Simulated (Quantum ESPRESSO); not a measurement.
# Counting the atoms in a cell of ScGa₃

ScGa₃, cubic, space group Pm3̄m (No. 221), a = 4.037 Å. This is the relaxed structure, by PBEsol in Quantum ESPRESSO.

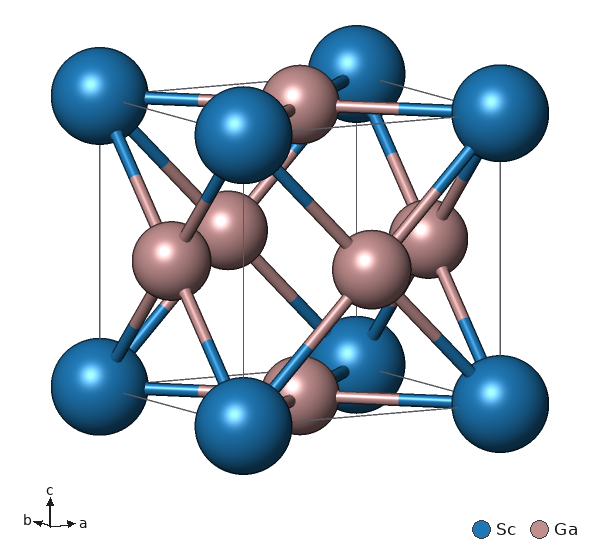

An atom on a face belongs half to this cell, one on an edge a quarter and one at a corner an eighth, since the neighbouring cells share it. That gives:

| element | place | drawn | share of each | atoms |
| --- | --- | --- | --- | --- |
| Sc | at a corner | 8 | 1/8 | 1 |
| Ga | on a face | 6 | 1/2 | 3 |

So the cell holds 1 Sc and 3 Ga, which is one formula unit of ScGa₃.

Its volume is 65.80 Å³ and the atoms in it weigh 254.12 u, so the density is 254.12 × 1.6605 / 65.80 = 6.41 g/cm³.

The relaxed cell's volume is 4.2 % smaller than the measured one.

Measured cost: 46 s on 4 MPI ranks of Arm Neoverse V2, shared host (Quantum ESPRESSO's pw.x, cell relaxation, PBEsol, ScGa3, 4 atoms, k-mesh 8×8×8, cutoff 544.2 eV).

[This study's Quantum ESPRESSO runs used version 7.5.]
